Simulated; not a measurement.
# Preparing Li2CdCl4 (Imma) as a host crystal, part 3 of 3

Aim: the runs on the perfect crystal Li2CdCl4 (Imma) that a defect calculation needs first.

Plane-wave PAW DFT, PBEsol; relaxation of the host's cell and atoms; PAW set soft_1 (the session's first sound run).

So far. Step 3 (Dielectric tensors of the host): The principal values of the electronic dielectric tensor are 3.06, 3.17 and 3.23. The principal values of the static dielectric tensor are 7.09, 7.61 and 7.84.

### Step 7. Defect free supercell relaxed from displaced atoms

This step: plane-wave PAW DFT, PBEsol; relaxation of the defect-free supercell from random displacements, a test of the host's stability; PAW set soft_1.

Input file pristine.rattled/input.yaml:

```yaml
crystal:
  lattice:
    - [7.3810725197, 0.0, 0.0]
    - [0.0, 7.6215950669, 0.0]
    - [0.0, 0.0, 10.4702503035]
  atoms:
    - { symbol: Li, position: [0.0, 0.75, 0.1421133858] }
    - { symbol: Li, position: [0.5, 0.25, 0.6421133858] }
    - { symbol: Li, position: [0.25, 0.75, 0.75] }
    - { symbol: Li, position: [0.75, 0.25, 0.25] }
    - { symbol: Li, position: [0.25, 0.25, 0.25] }
    - { symbol: Li, position: [0.75, 0.75, 0.75] }
    - { symbol: Li, position: [0.0, 0.25, 0.8578866142] }
    - { symbol: Li, position: [0.5, 0.75, 0.3578866142] }
    - { symbol: Cd, position: [0.0, 0.0, 0.5] }
    - { symbol: Cd, position: [0.5, 0.5, 0.0] }
    - { symbol: Cd, position: [0.0, 0.5, 0.5] }
    - { symbol: Cd, position: [0.5, 0.0, 0.0] }
    - { symbol: Cl, position: [0.0, 0.0188121904, 0.255167971] }
    - { symbol: Cl, position: [0.5, 0.5188121904, 0.755167971] }
    - { symbol: Cl, position: [0.2531080021, 0.75, 0.9962188889] }
    - { symbol: Cl, position: [0.7531080021, 0.25, 0.4962188889] }
    - { symbol: Cl, position: [0.0, 0.4811878096, 0.255167971] }
    - { symbol: Cl, position: [0.5, 0.9811878096, 0.755167971] }
    - { symbol: Cl, position: [0.2468919979, 0.25, 0.4962188889] }
    - { symbol: Cl, position: [0.7468919979, 0.75, 0.9962188889] }
    - { symbol: Cl, position: [0.2531080021, 0.25, 0.0037811111] }
    - { symbol: Cl, position: [0.7531080021, 0.75, 0.5037811111] }
    - { symbol: Cl, position: [0.0, 0.5188121904, 0.744832029] }
    - { symbol: Cl, position: [0.5, 0.0188121904, 0.244832029] }
    - { symbol: Cl, position: [0.2468919979, 0.75, 0.5037811111] }
    - { symbol: Cl, position: [0.7468919979, 0.25, 0.0037811111] }
    - { symbol: Cl, position: [0.0, 0.9811878096, 0.744832029] }
    - { symbol: Cl, position: [0.5, 0.4811878096, 0.244832029] }
basis:
  ecutwfc: 420
  xc_grid: 2
hamiltonian:
  xc: pbesol
  pseudopotentials: { kind: paw, paw: { folder: soft_1 }, xc_functional: pbe }
kpoints:
  mp_grid: { grid: [1, 1, 1], shift: [0.25, 0.25, 0.25] }
scf:
  occupations: { method: fermi_dirac, width: 0.01 }
  max_iter: 80
output:
  forces: true
relax:
  f_tol: 0.01
  max_steps: 120
  random_displacement: { amplitude: 0.08, seed: 7633 }
checkpoint:
  write: "../pristine.rattled.run"
  compress: false
  write_wavefunctions: false
  write_every: 100000
```

On the command line:

```sh
> dft run input.yaml --threads 4 --pin off --max-ram 15073MiB --backend cpu --events-out ev --progress --plain --runs-dir out
```

Numbers of over 12 decimals in the logs are rounded to 6 here.

Log:

```text
[...]
Crystal: 28 atoms, lattice volume = 589.010 Å³
Basis set: ecut = 420 eV, 11523 PW (Γ), exchange–correlation on 100×108×144 points (8 copies of the dense FFT grid, shifted against one another)
Bands: 136, of which v1, the nominal top of the filled ones, is band 108 counted from 1 (107 counted from 0)
Symmetry: 1 space group operations
k-points: 1
[...]
SCF iter   1: F=—  HF=-51391.902085 eV  |F-HF|=—  |Δ(HF+E_count)|=         —  Δρ=7.72e-2  dr2=4.53e1  ethr=3.10e-3  ⟨swp⟩=8.0  Hψ=615  notcnv=0  defer=6
[...]
SCF iter   9: F=-51375.397699 eV  HF=-51375.397699 eV  |F-HF|=9.11e-8  |Δ(HF+E_count)|=   2.30e-6  Δρ=6.03e-6  dr2=2.25e-7  ethr=1.16e-9  ⟨swp⟩=4.0  Hψ=423  notcnv=0
SCF 1 converged in 9 iterations: F = -51375.397699 eV  dr2 = 2.25e-7
[...]
relax step   1: F+E_penalty+E_count = -51375.39769898 eV  Δ(F+E_penalty+E_count) = +0.000e0 eV  max|allowed force component| = 9.327e-1 eV/Å  Δτ_max = 0.0000 Å  (9 SCF iters, dr2 threshold 2.50e-6 eV, accepted)
[...]
relax step   2: F+E_penalty+E_count = -51375.64391434 eV  Δ(F+E_penalty+E_count) = -2.462e-1 eV  max|allowed force component| = 2.384e-1 eV/Å  Δτ_max = 0.1329 Å  (5 SCF iters, dr2 threshold 5.44e-5 eV, accepted)
relax step   3: F+E_penalty+E_count = -51375.72551160 eV  Δ(F+E_penalty+E_count) = -8.160e-2 eV  max|allowed force component| = 1.593e-2 eV/Å  Δτ_max = 0.1135 Å  (7 SCF iters, dr2 threshold 3.55e-6 eV, accepted)
SCF iter   1: F=—  HF=-51375.727513 eV  |F-HF|=—  |Δ(HF+E_count)|=         —  Δρ=9.34e-4  dr2=4.26e-3  ethr=2.39e-5  ⟨swp⟩=3.0  Hψ=219  notcnv=0  defer=24
[...]
SCF iter   6: F=-51375.726122 eV  HF=-51375.726122 eV  |F-HF|=1.83e-8  |Δ(HF+E_count)|=   5.16e-8  Δρ=2.48e-6  dr2=3.32e-8  ethr=4.63e-11  ⟨swp⟩=5.0  Hψ=476  notcnv=0
SCF 4 converged in 6 iterations: F = -51375.726122 eV  dr2 = 3.32e-8
relax step   4: F+E_penalty+E_count = -51375.72612154 eV  Δ(F+E_penalty+E_count) = -6.099e-4 eV  max|allowed force component| = 5.136e-3 eV/Å  Δτ_max = 0.0134 Å  (6 SCF iters, accepted)
SCF converged after 6 iterations
Free energy (F): -51375.726122 eV
[...]
Internal energy: -51375.726122 eV  (E = F + TS)
E sigma→0 (E₀):  -51375.726122 eV
Fermi energy:    4.759561 eV
[...]
--- Forces (eV/Å), atoms counted from 1 ---
  atom   1  Li     0.00190291    -0.00045672     0.00021923
  atom   2  Li    -0.00043349    -0.00042489    -0.00196913
  atom   3  Li     0.00125513     0.00097724    -0.00162474
  atom   4  Li    -0.00004962     0.00016030     0.00033519
  atom   5  Li    -0.00077169    -0.00081151    -0.00012965
  atom   6  Li    -0.00014495     0.00003393     0.00015122
  atom   7  Li    -0.00075992     0.00072095    -0.00007134
  atom   8  Li    -0.00036578    -0.00043365     0.00020633
  atom   9  Cd     0.00070242    -0.00173859     0.00023114
  atom  10  Cd     0.00064867    -0.00029155     0.00214641
  atom  11  Cd     0.00029978    -0.00060405    -0.00191335
  atom  12  Cd    -0.00023220     0.00140367     0.00174900
  atom  13  Cl    -0.00010507     0.00181784    -0.00002112
  atom  14  Cl     0.00035636     0.00055360    -0.00097548
  atom  15  Cl     0.00198048    -0.00142537    -0.00128567
  atom  16  Cl     0.00139137    -0.00373028     0.00043378
  atom  17  Cl    -0.00048684    -0.00149753    -0.00123733
  atom  18  Cl     0.00079215     0.00051144     0.00018026
  atom  19  Cl    -0.00099636     0.00513619     0.00059440
  atom  20  Cl     0.00055613    -0.00092566    -0.00116152
  atom  21  Cl    -0.00173286    -0.00135716    -0.00110046
  atom  22  Cl    -0.00075512    -0.00447001     0.00229999
  atom  23  Cl     0.00008686     0.00067591     0.00042939
  atom  24  Cl    -0.00012219     0.00195855     0.00058647
  atom  25  Cl    -0.00207705     0.00486671     0.00046842
  atom  26  Cl    -0.00113762     0.00068540    -0.00138857
  atom  27  Cl     0.00048664    -0.00075949     0.00240333
  atom  28  Cl    -0.00028609    -0.00056330     0.00044269
  max |Σ_I F_I| component: 1.19e-5 eV/Å
--- Relaxed structure (4 steps of the walk, 4 accepted, 0 SCFs on fresh bases) ---
  F+E_penalty+E_count = -51375.72612154 eV   max|allowed force component| = 5.136e-3 eV/Å
  atoms:
    - { symbol: Li, position: [0.000246, 0.748064, 0.140788] }
    - { symbol: Li, position: [0.500708, 0.248029, 0.640859] }
    - { symbol: Li, position: [0.250020, 0.748208, 0.748859] }
    - { symbol: Li, position: [0.750590, 0.248368, 0.248570] }
    - { symbol: Li, position: [0.250720, 0.248481, 0.248718] }
    - { symbol: Li, position: [0.750252, 0.748414, 0.748491] }
    - { symbol: Li, position: [0.000412, 0.248517, 0.856624] }
    - { symbol: Li, position: [0.500283, 0.748680, 0.356538] }
    - { symbol: Cd, position: [0.000529, -0.001583, 0.498546] }
    - { symbol: Cd, position: [0.500407, 0.498443, -0.001398] }
    - { symbol: Cd, position: [0.000516, 0.498336, 0.498721] }
    - { symbol: Cd, position: [0.500386, -0.001645, -0.001415] }
    - { symbol: Cl, position: [0.000592, 0.016913, 0.253703] }
    - { symbol: Cl, position: [0.500305, 0.516909, 0.753769] }
    - { symbol: Cl, position: [0.253406, 0.749137, 0.994843] }
    - { symbol: Cl, position: [0.753595, 0.249304, 0.494704] }
    - { symbol: Cl, position: [0.000579, 0.479318, 0.253726] }
    - { symbol: Cl, position: [0.500142, 0.979161, 0.753626] }
    - { symbol: Cl, position: [0.247358, 0.247491, 0.495050] }
    - { symbol: Cl, position: [0.747126, 0.747828, 0.994990] }
    - { symbol: Cl, position: [0.253751, 0.249047, 0.002316] }
    - { symbol: Cl, position: [0.753777, 0.749215, 0.502099] }
    - { symbol: Cl, position: [0.000286, 0.517357, 0.743689] }
    - { symbol: Cl, position: [0.500598, 0.017383, 0.243584] }
    - { symbol: Cl, position: [0.247364, 0.747371, 0.502609] }
    - { symbol: Cl, position: [0.747309, 0.247648, 0.002547] }
    - { symbol: Cl, position: [0.000231, 0.979829, 0.743422] }
    - { symbol: Cl, position: [0.500591, 0.479871, 0.243484] }
```

Wall time 9 s (4 threads of Arm Neoverse V2, shared host); peak memory 0.78 GiB; 33 s of CPU time.

Relaxation path:

```
step  energy less that of the first step (eV)  largest force component (eV/Å)
   1                                   0.0000                          0.9327
   2                                  -0.2462                          0.2384
   3                                  -0.3278                          0.0159
   4                                  -0.3284                          0.0051
```

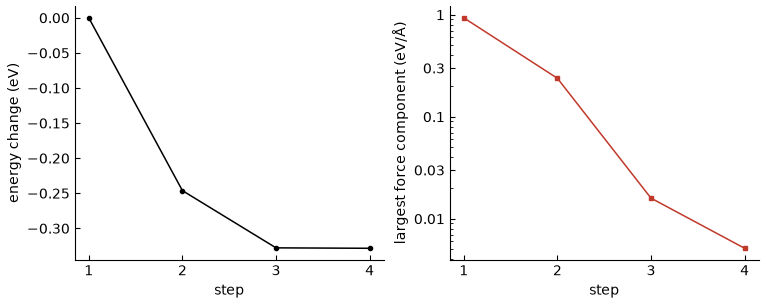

Energy and largest force along the relaxation.

Final coordinates:

```xyz
28
Lattice="7.3811 0.0000 0.0000 0.0000 7.6216 0.0000 0.0000 0.0000 10.4703" Properties=species:S:1:pos:R:3 pbc="T T T"
Li    0.0018    5.7014    1.4741
Li    3.6958    1.8904    6.7100
Li    1.8454    5.7025    7.8407
Li    5.5402    1.8930    2.6026
Li    1.8506    1.8938    2.6041
Li    5.5377    5.7041    7.8369
Li    0.0030    1.8941    8.9691
Li    3.6926    5.7061    3.7330
Cd    0.0039   -0.0121    5.2199
Cd    3.6935    3.7989   -0.0146
Cd    0.0038    3.7981    5.2217
Cd    3.6934   -0.0125   -0.0148
Cl    0.0044    0.1289    2.6563
Cl    3.6928    3.9397    7.8922
Cl    1.8704    5.7096   10.4163
Cl    5.5623    1.9001    5.1797
Cl    0.0043    3.6532    2.6566
Cl    3.6916    7.4628    7.8906
Cl    1.8258    1.8863    5.1833
Cl    5.5146    5.6996   10.4178
Cl    1.8730    1.8981    0.0243
Cl    5.5637    5.7102    5.2571
Cl    0.0021    3.9431    7.7866
Cl    3.6949    0.1325    2.5504
Cl    1.8258    5.6962    5.2624
Cl    5.5159    1.8875    0.0267
Cl    0.0017    7.4679    7.7838
Cl    3.6949    3.6574    2.5493
```

The relaxation ends 12 meV an atom lower than the displaced start, with a largest force component of 0.0051 eV/Å.

### Step 8. What came out

```yaml
primitive_cell_vectors_lengths: 7.453, 7.453, 7.453 Å
electronic_dielectric_constant: principal values (3.06, 3.17, 3.23)
static_dielectric_constant: principal values (7.09, 7.61, 7.84)
gap_on_the_k_mesh_of_the_response_run_pbesol: 3.66 eV
supercell_relaxed_in_its_symmetry_less_the_displaced_and_relaxed_one: 0.000 eV
energy_an_atom_at_one_point_at_less_that_on_the_dense_mesh: -0.001 eV
```

**Reading.** Step 7: The energy fell by 0.328 eV from the randomly displaced start; against the sites as typed, Cl25 ends farthest off, by 0.01 Å, once the mean shift is taken out. The displaced cell ends within 0.01 eV of the symmetric one relaxed in its symmetry, so no lower structure shows in this supercell. The k-mesh can miss the band edges, so this gap is an upper bound at this level. All at zero temperature.

[Logs are printed without paths, hosts, clocks, repeated set-up lines and the standing remarks that a program may print on its own settings, such as how far it seeks lower states.]

[Hosts, paths, dates, database ids (printed as entryN), source tags and the programs' standing remarks are cut or masked in the printed files.]

[Runs of the host that timed out are not shown.]

[For some hosts the program warned that the k-mesh of the response run may be too coarse for force constants and the static dielectric constant; such warnings are not always shown.]
